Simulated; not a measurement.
# BMoN3: a trial structure relaxed, part 2 of 2

The task: take a trial cell of BMoN3 to zero force and stress.

DFT PBE, scalar-relativistic, plane waves, PAW. Earlier steps stand in the parts before.

## (4) Another rough relaxation

The end of the coarse run is made exact in the group found at a tolerance of 0.06 Å and reduced to its primitive cell. The moments had died out, so spin is switched off.

File input.yaml:

```yaml
crystal:
  lattice:
    - [3.3632291556, 0.0, 0.0]
    - [0.0, 3.3632291556, 0.0]
    - [0.0, 0.0, 3.3632291556]
  atoms:
    - { symbol: B, position: [0.5, 0.5, 0.5] }
    - { symbol: Mo, position: [0.0, 0.0, 0.0] }
    - { symbol: "N", position: [0.0, 0.5, 0.5] }
    - { symbol: "N", position: [0.5, 0.0, 0.5] }
    - { symbol: "N", position: [0.5, 0.5, 0.0] }
basis:
  ecutwfc: 420
kpoints:
  mp_grid: { grid: [6, 6, 6] }
hamiltonian:
  xc: pbe
scf:
  occupations: { method: gaussian, width: 0.1 }
  lower_state_search: "off"
output:
  forces: true
  stress: true
  eigenvalues: true
relax:
  adjacent_minimum: "off"
  f_tol: 0.04
  max_steps: 70
  cell: { stress_tol: 0.4 }
```

On the command line:

```sh
$ dft run input.yaml --threads 1 --pin off --max-ram 2560MiB --backend cpu --events-out ev --progress --plain --runs-dir out
```

Log (excerpt; [...] marks lines left out):

```text
Warning: RAYON_NUM_THREADS=1 ignored (pool sized by the plan → 1); use --threads N
[...]
Pseudopotentials: kind: paw
Pseudopotential: B, paw, valence charge 3, recommended cutoff 420 eV (normal), B.paw
Pseudopotential: Mo, paw, valence charge 14, recommended cutoff 420 eV (normal), Mo.paw
Pseudopotential: N, paw, valence charge 5, recommended cutoff 420 eV (normal), N.paw
Functional definition: PBE
[...]
Crystal: 5 atoms, lattice volume = 38.043 Å³
[...]
  cell:  # Å, volume = 38.1241 Å³
    - [3.365629885521995, 0.0, 8.024708101613482e-36]
    - [0.0, 3.365629885521995, -1.2037062152420224e-35]
    - [2.407412430484045e-35, -1.2037062152420224e-35, 3.365629885521995]
  atoms:
    - { symbol: B, position: [0.5, 0.5, 0.5] }
    - { symbol: Mo, position: [1.0021254118428891e-35, -2.9825161066752648e-36, 3.579019328010318e-37] }
    - { symbol: N, position: [-4.294823193612382e-36, 0.5, 0.5] }
    - { symbol: N, position: [0.5, 2.3860128853402125e-36, 0.5] }
    - { symbol: N, position: [0.5, 0.5, -1.431607731204127e-36] }
```

It took 7.8 s on 1 thread of AMD EPYC (Zen 3), shared host; peak memory 0.34 GiB.

Relaxation path:

| step | E - E(step 1) (eV/cell) | largest force component (eV/Å) | pressure (GPa) | volume (Å³) |
| --- | --- | --- | --- | --- |
| 1 | 0.0000 | 0.0000 | 0.86 | 38.04 |
| 2 | 0.0001 | 0.0000 | 0.19 | 38.12 |
| 3 | 0.0000 | 0.0000 | 0.21 | 38.12 |

Step 1 is the start. Step 3 repeats the geometry before it on a plane-wave basis chosen anew for that cell, so its energy need not be comparable with the rows above.

|  | before | after | change |
| --- | --- | --- | --- |
| a (Å) | 3.363 | 3.366 | +0.1 % |
| b (Å) | 3.363 | 3.366 | +0.1 % |
| c (Å) | 3.363 | 3.366 | +0.1 % |
| volume (Å³/atom) | 7.61 | 7.62 | +0.2 % |
| shortest distance (Å) | 1.682 | 1.683 | +0.1 % |
| space group (0.01 Å) | Pm-3m | Pm-3m | same |

The run keeps the 48 symmetry operations of the start, so it could not have lowered the symmetry.

## (5) Final relaxation

The end of the coarse run is made exact in the group found at a tolerance of 0.06 Å and reduced to its primitive cell.

File input.yaml:

```yaml
crystal:
  lattice:
    - [3.3656298855, 0.0, 0.0]
    - [0.0, 3.3656298855, 0.0]
    - [0.0, 0.0, 3.3656298855]
  atoms:
    - { symbol: B, position: [0.5, 0.5, 0.5] }
    - { symbol: Mo, position: [0.0, 0.0, 0.0] }
    - { symbol: "N", position: [0.0, 0.5, 0.5] }
    - { symbol: "N", position: [0.5, 0.0, 0.5] }
    - { symbol: "N", position: [0.5, 0.5, 0.0] }
basis:
  ecutwfc: 420
kpoints:
  mp_grid: { grid: [12, 12, 12] }
hamiltonian:
  xc: pbe
scf:
  occupations: { method: gaussian, width: 0.1 }
output:
  forces: true
  stress: true
  eigenvalues: true
  write_density: true
  write_potential: true
  elf: true
  volumetric_format: npy
relax:
  adjacent_minimum: "off"
  f_tol: 0.01
  max_steps: 80
  cell: { stress_tol: 0.05 }
```

On the command line:

```sh
$ dft run input.yaml --threads 1 --pin off --max-ram 2560MiB --backend cpu --events-out ev --progress --plain --runs-dir out
```

Log (excerpt; [...] marks lines left out):

```text
Warning: RAYON_NUM_THREADS=1 ignored (pool sized by the plan → 1); use --threads N
[...]
[... 5 set-up lines as earlier in the session ...]
[...]
Crystal: 5 atoms, lattice volume = 38.124 Å³
[...]
  cell:  # Å, volume = 38.1968 Å³
    - [3.3677686740155974, -8.024708101613482e-36, 8.024708101613482e-36]
    - [0.0, 3.3677686740155974, 0.0]
    - [1.6049416203226965e-35, 0.0, 3.3677686740155974]
  atoms:
    - { symbol: B, position: [0.5, 0.5, 0.5] }
    - { symbol: Mo, position: [-2.360467814607157e-35, 1.7524685290256866e-35, -2.3843109238391213e-36] }
    - { symbol: N, position: [4.5540338645405525e-35, 0.5, 0.5] }
    - { symbol: N, position: [0.5, -8.702734872031476e-36, 0.5] }
    - { symbol: N, position: [0.5, 0.5, -1.1921554619225423e-36] }
```

It took 38 s on 1 thread of AMD EPYC (Zen 3), shared host; peak memory 0.41 GiB.

Step by step:

```csv
step,energy from step 1 (eV/cell),largest force component (eV/Å),pressure (GPa),volume (Å³)
1,0.0000,0.0000,0.59,38.12
2,0.0001,0.0000,0.13,38.18
3,0.0002,0.0000,0.00,38.20
4,0.0000,0.0000,0.01,38.20
```

Step 1 is the start. Step 4 repeats the geometry before it on a plane-wave basis chosen anew for that cell, so its energy need not be comparable with the rows above.

|  | before | after | change |
| --- | --- | --- | --- |
| a (Å) | 3.366 | 3.368 | +0.1 % |
| b (Å) | 3.366 | 3.368 | +0.1 % |
| c (Å) | 3.366 | 3.368 | +0.1 % |
| volume (Å³/atom) | 7.62 | 7.64 | +0.2 % |
| shortest distance (Å) | 1.683 | 1.684 | +0.1 % |
| space group (0.01 Å) | Pm-3m | Pm-3m | same |

Forces and stress were held to the start's 48 operations: a distortion of lower symmetry was not tested.

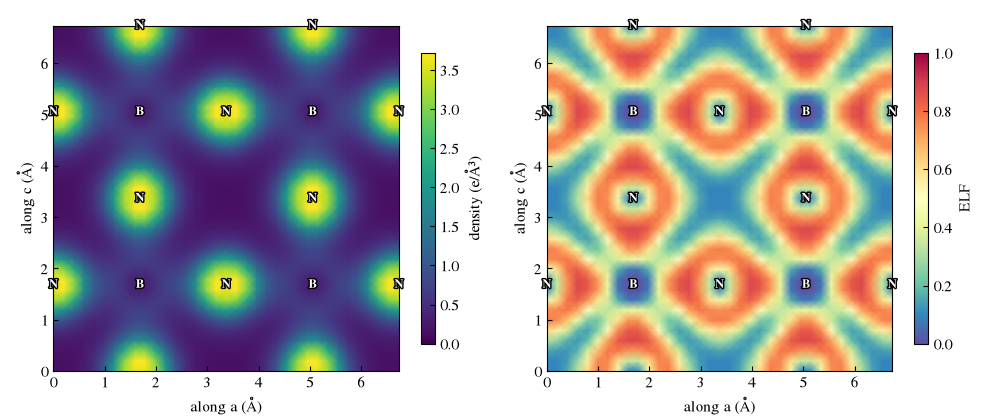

Density (left) and ELF (right) in a lattice plane of the grid's cell (edges 3.37 and 3.37 Å, at 0.500 of the third edge), which holds B and N. Only atoms in the plane are labelled. Both are smooth fields of the valence electrons: close to the nuclei they are not physical.

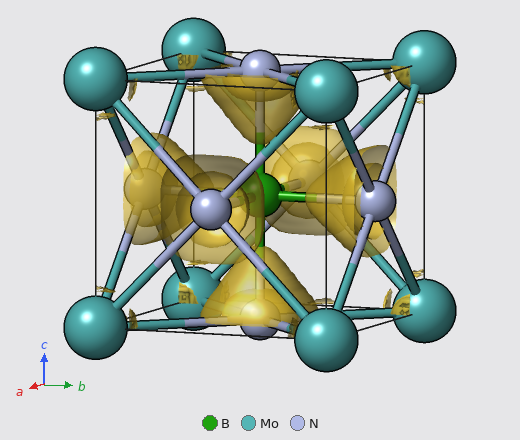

Surface of ELF = 0.75, drawn in one cell.

The highest ELF values outside the cores: 0.88 on the N–B line, 0.6 Å from N; 0.81 in the shell around N, 0.7 Å from N.

## (6) Changing settings: n_extra_bands 4

File input.yaml:

```yaml
crystal:
  lattice:
    - [3.367768674, 0.0, 0.0]
    - [0.0, 3.367768674, 0.0]
    - [0.0, 0.0, 3.367768674]
  atoms:
    - { symbol: B, position: [0.5, 0.5, 0.5] }
    - { symbol: Mo, position: [0.0, 0.0, 0.0] }
    - { symbol: "N", position: [0.0, 0.5, 0.5] }
    - { symbol: "N", position: [0.5, 0.0, 0.5] }
    - { symbol: "N", position: [0.5, 0.5, 0.0] }
basis:
  ecutwfc: 420
kpoints:
  mp_grid: { grid: [12, 12, 12] }
hamiltonian:
  xc: pbe
scf:
  occupations: { method: gaussian, width: 0.1 }
  n_extra_bands: 4
output:
  forces: true
  eigenvalues: true
  stress: true
```

On the command line:

```sh
$ dft run input.yaml --threads 1 --pin off --max-ram 2560MiB --backend cpu --events-out ev --progress --plain --runs-dir out
```

Log (excerpt; [...] marks lines left out):

```text
Warning: RAYON_NUM_THREADS=1 ignored (pool sized by the plan → 1); use --threads N
scf.n_extra_bands = 4 over 16 filled bands (N_el = 32.0): the run solves 20 bands
[...]
[... 4 set-up lines as earlier in the session ...]
[...]
--- Stress (GPa, compression-positive) ---
        0.014342      -0.000000       0.000000
        0.000000       0.014342       0.000000
        0.000000       0.000000       0.014342
  P = ⅓ Tr σ = 0.0143 GPa (0.143 kbar)
--- Band table (eV; the first three rows and the last of 84) ---
  k-point 0: bands = ["-45.9135", "-19.8721", "-19.8721", "-19.8721", "-3.2820", "3.6554", "3.6554", "8.0819", "8.0819", "8.0819", "15.2030", "15.2030", "15.2030", "15.3486", "15.3486", "15.7893", "15.7893", "15.7893", "16.4904", "16.4904"]
[...]
```

It took 9.1 s on 1 thread of AMD EPYC (Zen 3), shared host; peak memory 0.37 GiB.

| run | ending | energy change | pressure (GPa) | gap (eV) | force (eV/Å) | cycles | time |
| --- | --- | --- | --- | --- | --- | --- | --- |
| step 5 | converged | 0 | 0.0 | 0.00 | 0.00 | - | 38 s |
| variant | converged | 0.0 meV/atom | 0.0 | 0.00 | 0.00 | 7 | 9.1 s |

With the changed band count the energy agrees within 0.5 meV/atom.

## (7) Results

The summary covers parts 1 to 2. Changes of volume or cell count from the first structure of part 1.

| quantity | value |
| --- | --- |
| symmetry at the end (tolerance 0.05 Å) | space group Pm-3m (No. 221) |
| conventional cell | a = 3.368 Å, b = 3.368 Å, c = 3.368 Å, α = 90.00°, β = 90.00°, γ = 90.00° |
| volume | 7.64 Å³/atom |
| energy over the elements (uncorrected; H, N, O, F and Cl as molecules) | +1.09 eV/atom |
| gap on the mesh | none (metal) |

What this shows: The space group Pm-3m (No. 221) is kept, and the volume per atom shrinks by 34.3 % from the first guess. With a positive formation energy it can't be a ground state. No finished test with a distortion of lower symmetry is shown, so the end may be a saddle point. Other magnetic orders were not searched.
